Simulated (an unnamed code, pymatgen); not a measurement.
# The cell of HgPd by six functionals, against the measured one

HgPd (space group P4/mmm, No. 123), with a = 3.026 Å and c = 3.702 Å, as measured (The Canadian Mineralogist 28, 751 (1990)). The cell and the atoms were relaxed at zero pressure with six functionals in the unnamed code.

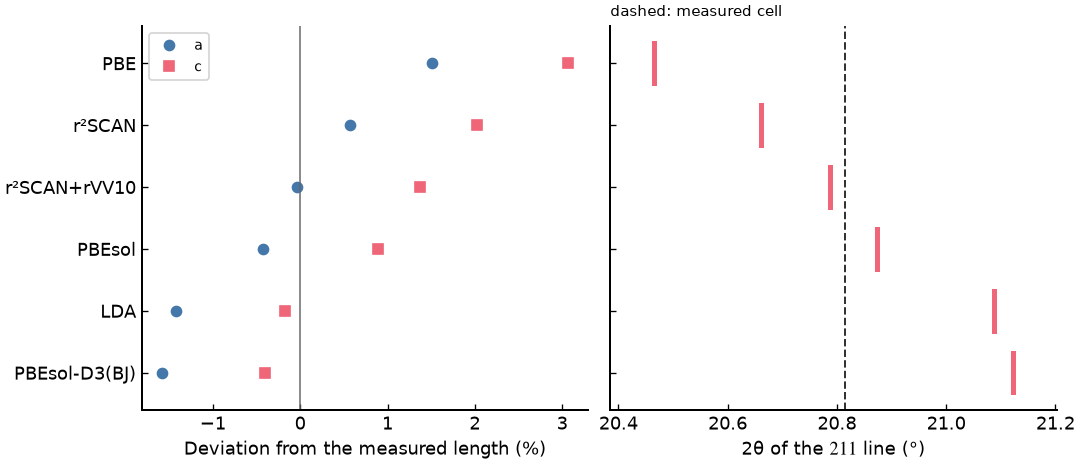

PBEsol comes closest to the measured volume (0.0 %); PBEsol-D3(BJ) gives the smallest cell (−3.5 %) and PBE the largest (+6.2 %). LDA, PBEsol and PBE follow in their usual order: LDA binds most strongly, PBE least. The dispersion correction in PBEsol-D3(BJ) makes the cell's volume 3.6 % smaller than with PBEsol alone. Measured against experiment, every functional gives a larger c/a, by 1.1 % or more. That can be an error that they share or lie with the measured cell, its temperature for one. In a powder pattern that matters: with X-rays of 0.4592 Å the (211) line stands at 20.82° for the measured cell and between 20.46° and 21.12° for the computed ones. The computed cells leave out thermal expansion and zero-point motion, which usually make a real cell slightly larger; the temperature of the measurement isn't recorded.

```
   functional  a (Å)  c (Å)  volume (%)
     measured  3.026  3.702            
PBEsol-D3(BJ)  2.978  3.687        −3.5
          LDA  2.983  3.696        −3.0
       PBEsol  3.013  3.735        +0.0
 r²SCAN+rVV10  3.025  3.753        +1.3
       r²SCAN  3.043  3.777        +3.2
          PBE  3.072  3.815        +6.2
```

Measured cost of the runs behind these results (HgPd), all on 4 threads of Arm Neoverse V1, shared host:

| program | run | level | atoms | k-mesh | cutoff | wall time |
| --- | --- | --- | --- | --- | --- | --- |
| pymatgen | X-ray powder pattern | – | – | – | – | 2.6 s |
| unnamed code | cell relaxation | PBEsol | 2 | 11×11×9 | 420 eV | 5.6 s |
| unnamed code | cell relaxation | PBE | 2 | 11×11×9 | 420 eV | 9.4 s |
| unnamed code | cell relaxation | LDA | 2 | 11×11×9 | 420 eV | 6.9 s |
| unnamed code | cell relaxation | r2SCAN | 2 | 11×11×9 | 500 eV | 20 s |
| unnamed code | cell relaxation | r2SCAN+rVV10 | 2 | 11×11×9 | 500 eV | 23 s |
| unnamed code | cell relaxation | PBEsol-D3(BJ) | 2 | 11×11×9 | 420 eV | 8.2 s |
